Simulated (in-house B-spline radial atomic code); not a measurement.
# Tl⁵³⁺: excited configurations

Aim: the energies of several excited configurations of Tl⁵³⁺ above a reference configuration, each from its own self-consistent run.

Method: Dirac-Hartree-Fock, average of configuration, Fermi nucleus, basis-set limit. Code: in-house B-spline radial atomic code version 1.

### 1 The atom as given

* element: thallium (Z = 81)
* charge: +53
* electrons: 28
* configuration: [Ar] 3d10
* Hamiltonian: Dirac-Coulomb
* nucleus: Fermi, rms radius 5.476 fm

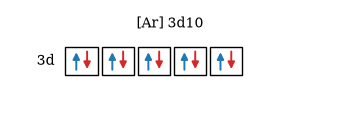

Outer shells as boxes.

Settings of the run:

```ini
Z = 81
electrons = 28.0
configuration = [Ar] 3d10
hamiltonian = dirac
method = hf
spin_polarised = False
nucleus = fermi
rms_radius = 5.4759
mass_number = 205
atomic_mass = 204.974427318
speed_of_light = 137.035999084
```

This reference run was done before. Its total energy is -18090.832499 hartree, and its levels are (the highest eight at most):

```csv
orbital,occupation,energy (eV),<r> (bohr)
2s1/2,2,-18433.4,0.06787
2p1/2,2,-17799.2,0.05581
2p3/2,4,-15718.6,0.06450
3s1/2,2,-6551.59,0.1732
3p1/2,2,-6274.50,0.1636
3p3/2,4,-5783.22,0.1780
3d3/2,4,-5347.02,0.1544
3d5/2,6,-5241.56,0.1588
```

### 2 Run with [Ar] 3d9 7f1

Changes to the settings of step 1:

```diff
@@ -2,3 +2,3 @@
 electrons = 28.0
-configuration = [Ar] 3d10
+configuration = [Ar] 3d9 7f1
 hamiltonian = dirac
```

Main fields of the result record, rounded:

```text
{
  "status": "converged",
  "iterations": 8,
  "energy [hartree]": {"total": -17927.3563423, "kinetic": 21028.9932509, "nuclear": -41664.8262217, "coulomb": 2962.88380812, "exact_exchange": -254.407179629},
  "breit [hartree]": {"gaunt": 24.57653, "retardation": -2.502706, "frequency_dependence": -0.5137898},
  "qed [hartree]": {"self_energy": 19.78116, "uehling": -4.143751, "wichmann_kroll": 0.1875395},
  "recoil [hartree]": 0.03080936,
  "total_with_corrections [hartree]": -17889.9405469,
  "orbitals [hartree, bohr; first row names the columns]": [
    ["name", "occ", "eps", "<r>"],
    ["1s1/2", 2.0, -3281.1339, 0.016317],
    ["2s1/2", 2.0, -682.81115, 0.067831],
    ["2p1/2", 2.0, -659.58091, 0.055773],
    ["2p3/2", 4.0, -583.04566, 0.064447],
    ["3s1/2", 2.0, -244.6169, 0.17247],
    ["3p1/2", 2.0, -234.51518, 0.16284],
    ["3p3/2", 4.0, -216.27164, 0.17709],
    ["3d3/2", 3.6, -200.7749, 0.15333],
    ["3d5/2", 5.4, -196.84306, 0.15772],
    ["7f5/2", 0.42857, -30.59891, 1.2105],
    ["7f7/2", 0.57143, -30.517056, 1.2142]
  ],
  "sum_r [bohr^k]": {"-1": 514.4343, "1": 4.532972, "2": 2.232592},
  "energy_minus_base [hartree]": 163.476157,
  "energy_minus_base_with_corrections [hartree]": 163.294322
}
```

It took 0.63 s on 1 thread, shared host.

energy_minus_base is the energy less that of the reference run.

### 3 Configuration [Ar] 3d9 6f1

Changes to the settings of step 2:

```diff
@@ -2,3 +2,3 @@
 electrons = 28.0
-configuration = [Ar] 3d9 7f1
+configuration = [Ar] 3d9 6f1
 hamiltonian = dirac
```

Result record:

```text
{
  "status": "converged",
  "iterations": 8,
  "energy [hartree]": {"total": -17938.5410021, "kinetic": 21040.2284052, "nuclear": -41698.1234171, "coulomb": 2973.85521481, "exact_exchange": -254.501205032},
  "breit [hartree]": {"gaunt": 24.57916, "retardation": -2.503456, "frequency_dependence": -0.5137552},
  "qed [hartree]": {"self_energy": 19.78096, "uehling": -4.143722, "wichmann_kroll": 0.1875382},
  "recoil [hartree]": 0.03082799,
  "total_with_corrections [hartree]": -17901.1234412,
  "orbitals [hartree, bohr; first row names the columns]": [
    ["name", "occ", "eps", "<r>"],
    ["1s1/2", 2.0, -3280.7217, 0.016317],
    ["2s1/2", 2.0, -682.39657, 0.067831],
    ["2p1/2", 2.0, -659.16664, 0.055773],
    ["2p3/2", 4.0, -582.63123, 0.064447],
    ["3s1/2", 2.0, -244.22204, 0.17249],
    ["3p1/2", 2.0, -234.11823, 0.16286],
    ["3p3/2", 4.0, -215.87914, 0.17712],
    ["3d3/2", 3.6, -200.37605, 0.15336],
    ["3d5/2", 5.4, -196.44524, 0.15775],
    ["6f5/2", 0.42857, -41.810655, 0.85527],
    ["6f7/2", 0.57143, -41.681841, 0.85854]
  ],
  "sum_r [bohr^k]": {"-1": 514.8454, "1": 4.177827, "2": 1.403821},
  "energy_minus_base [hartree]": 152.291497,
  "energy_minus_base_with_corrections [hartree]": 152.111428
}
```

Run time: 0.62 s. Hardware: 1 thread, shared host.

### 4 [Ar] 3d9 4d1

Changes to the settings of step 3:

```diff
@@ -2,3 +2,3 @@
 electrons = 28.0
-configuration = [Ar] 3d9 6f1
+configuration = [Ar] 3d9 4d1
 hamiltonian = dirac
```

Result record:

```text
{
  "status": "converged",
  "iterations": 8,
  "energy [hartree]": {"total": -17998.9451196, "kinetic": 21101.9655419, "nuclear": -41869.3771989, "coulomb": 3023.68974756, "exact_exchange": -255.223210163},
  "breit [hartree]": {"gaunt": 24.64532, "retardation": -2.515991, "frequency_dependence": -0.5137108},
  "qed [hartree]": {"self_energy": 19.77962, "uehling": -4.143234, "wichmann_kroll": 0.1875162},
  "recoil [hartree]": 0.03081732,
  "total_with_corrections [hartree]": -17961.4747816,
  "orbitals [hartree, bohr; first row names the columns]": [
    ["name", "occ", "eps", "<r>"],
    ["1s1/2", 2.0, -3278.5915, 0.016317],
    ["2s1/2", 2.0, -680.37764, 0.067843],
    ["2p1/2", 2.0, -657.11498, 0.055785],
    ["2p3/2", 4.0, -580.60687, 0.064464],
    ["3s1/2", 2.0, -242.55907, 0.17265],
    ["3p1/2", 2.0, -232.42699, 0.16303],
    ["3p3/2", 4.0, -214.23088, 0.17734],
    ["3d3/2", 3.6, -198.66546, 0.15355],
    ["3d5/2", 5.4, -194.74834, 0.15796],
    ["4d3/2", 0.4, -102.95039, 0.33935],
    ["4d5/2", 0.6, -101.61721, 0.34472]
  ],
  "sum_r [bohr^k]": {"-1": 516.9596, "1": 3.666798, "2": 0.7049747},
  "energy_minus_base [hartree]": 91.8873796,
  "energy_minus_base_with_corrections [hartree]": 91.7600878
}
```

It took 0.49 s on 1 thread, shared host.

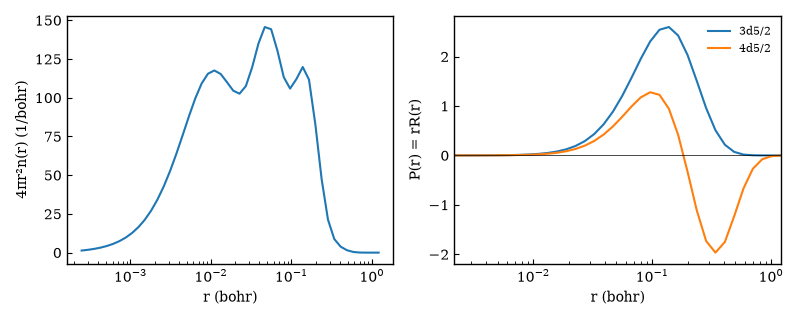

Radial density (left) and the radial functions of 3d5/2, 4d5/2 (right).

Clear maxima of the radial density (full grid of the record): 0.011, 0.047, 0.14 bohr.

X-ray form factor of the spherical density:

```csv
sinθ/λ (1/Å),f (electrons)
0,28.000
0.1,27.948
0.2,27.794
0.3,27.539
0.4,27.190
0.6,26.236
0.8,24.996
1,23.547
1.4,20.325
1.8,17.074
2.5,12.191
4,6.588
6,4.411
```

### 5 Configuration [Ne] 3s2 3p5 3d10 6p1

Changes to the settings of step 4:

```diff
@@ -2,3 +2,3 @@
 electrons = 28.0
-configuration = [Ar] 3d9 4d1
+configuration = [Ne] 3s2 3p5 3d10 6p1
 hamiltonian = dirac
```

Result record:

```text
{
  "status": "converged",
  "iterations": 8,
  "energy [hartree]": {"total": -17918.3951972, "kinetic": 21000.423459, "nuclear": -41644.976529, "coulomb": 2979.70641551, "exact_exchange": -253.548542743},
  "breit [hartree]": {"gaunt": 24.41519, "retardation": -2.479927, "frequency_dependence": -0.5013459},
  "qed [hartree]": {"self_energy": 19.74863, "uehling": -4.141444, "wichmann_kroll": 0.1874058},
  "recoil [hartree]": 0.03073296,
  "total_with_corrections [hartree]": -17881.1359583,
  "orbitals [hartree, bohr; first row names the columns]": [
    ["name", "occ", "eps", "<r>"],
    ["1s1/2", 2.0, -3281.0827, 0.016315],
    ["2s1/2", 2.0, -682.04794, 0.067825],
    ["2p1/2", 2.0, -658.86798, 0.055812],
    ["2p3/2", 4.0, -582.28252, 0.064507],
    ["3s1/2", 2.0, -243.74896, 0.17261],
    ["3p1/2", 1.6667, -234.01776, 0.16289],
    ["3p3/2", 3.3333, -215.82799, 0.17713],
    ["3d3/2", 4.0, -199.96251, 0.15352],
    ["3d5/2", 6.0, -196.05117, 0.15791],
    ["6p1/2", 0.33333, -47.084764, 0.84299],
    ["6p3/2", 0.66667, -45.455781, 0.87388]
  ],
  "sum_r [bohr^k]": {"-1": 514.1893, "1": 4.17021, "2": 1.400252},
  "energy_minus_base [hartree]": 172.437302,
  "energy_minus_base_with_corrections [hartree]": 172.098911
}
```

It took 0.49 s on 1 thread, shared host.

### 6 Run with [Ne] 3s2 3p5 3d10 6g1

Changes to the settings of step 5:

```diff
@@ -2,3 +2,3 @@
 electrons = 28.0
-configuration = [Ne] 3s2 3p5 3d10 6p1
+configuration = [Ne] 3s2 3p5 3d10 6g1
 hamiltonian = dirac
```

Result record:

```text
{
  "status": "converged",
  "iterations": 8,
  "energy [hartree]": {"total": -17913.164181, "kinetic": 20992.715671, "nuclear": -41632.4301255, "coulomb": 2979.94616606, "exact_exchange": -253.395892537},
  "breit [hartree]": {"gaunt": 24.37879, "retardation": -2.473764, "frequency_dependence": -0.5000765},
  "qed [hartree]": {"self_energy": 19.74577, "uehling": -4.14134, "wichmann_kroll": 0.187398},
  "recoil [hartree]": 0.03076351,
  "total_with_corrections [hartree]": -17875.9366404,
  "orbitals [hartree, bohr; first row names the columns]": [
    ["name", "occ", "eps", "<r>"],
    ["1s1/2", 2.0, -3281.2119, 0.016315],
    ["2s1/2", 2.0, -682.08184, 0.067821],
    ["2p1/2", 2.0, -658.91704, 0.055808],
    ["2p3/2", 4.0, -582.31834, 0.064502],
    ["3s1/2", 2.0, -243.68494, 0.17259],
    ["3p1/2", 1.6667, -233.95786, 0.16286],
    ["3p3/2", 3.3333, -215.75998, 0.1771],
    ["3d3/2", 4.0, -199.91385, 0.15348],
    ["3d5/2", 6.0, -195.99942, 0.15787],
    ["6g7/2", 0.44444, -40.797578, 0.80497],
    ["6g9/2", 0.55556, -40.743263, 0.80651]
  ],
  "sum_r [bohr^k]": {"-1": 514.0344, "1": 4.111863, "2": 1.295834},
  "energy_minus_base [hartree]": 177.668318,
  "energy_minus_base_with_corrections [hartree]": 177.298229
}
```

Run time: 0.62 s. Hardware: 1 thread, shared host.

### 7 The excitation energies

| net move | configuration | energy above the reference (eV) | with Breit, QED, recoil (eV) | largest <r> (bohr) |
| --- | --- | --- | --- | --- |
| 3d → 4d | [Ar] 3d9 4d1 | 2500.38 | 2496.92 | 0.345 |
| 3d → 6f | [Ar] 3d9 6f1 | 4144.06 | 4139.16 | 0.859 |
| 3d → 7f | [Ar] 3d9 7f1 | 4448.41 | 4443.46 | 1.21 |
| 3p → 6p | [Ne] 3s2 3p5 3d10 6p1 | 4692.26 | 4683.05 | 0.874 |
| 3p → 6g | [Ne] 3s2 3p5 3d10 6g1 | 4834.60 | 4824.53 | 0.807 |

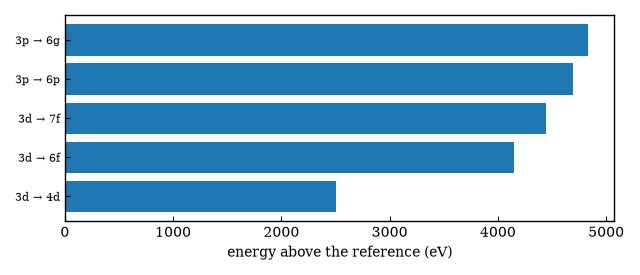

The configurations in order of energy, labelled by the net move of electrons.

Quantum defects of the promoted electron, δ = n − ζ/√(−2ε) with ζ = 54 and ε its orbital energy in hartree:

| promotion | δ |
| --- | --- |
| 3d → 4d | 0.222 |
| 3d → 6f | 0.090 |
| 3d → 7f | 0.092 |
| 3p → 6p | 0.370 |
| 3p → 6g | 0.020 |

The energies run from 2500.38 eV (3d → 4d) to 4834.60 eV (3p → 6g). Of those tabulated, the defect is largest for 6p (0.37) and least for 6g (0.02); at this charge much of the defect is relativistic. Two partly filled shells share a symmetry and can mix in the average, which may lower the energy, for: 3d → 4d; 3p → 6p. These are averages over configurations, without correlation, not spectroscopic levels.
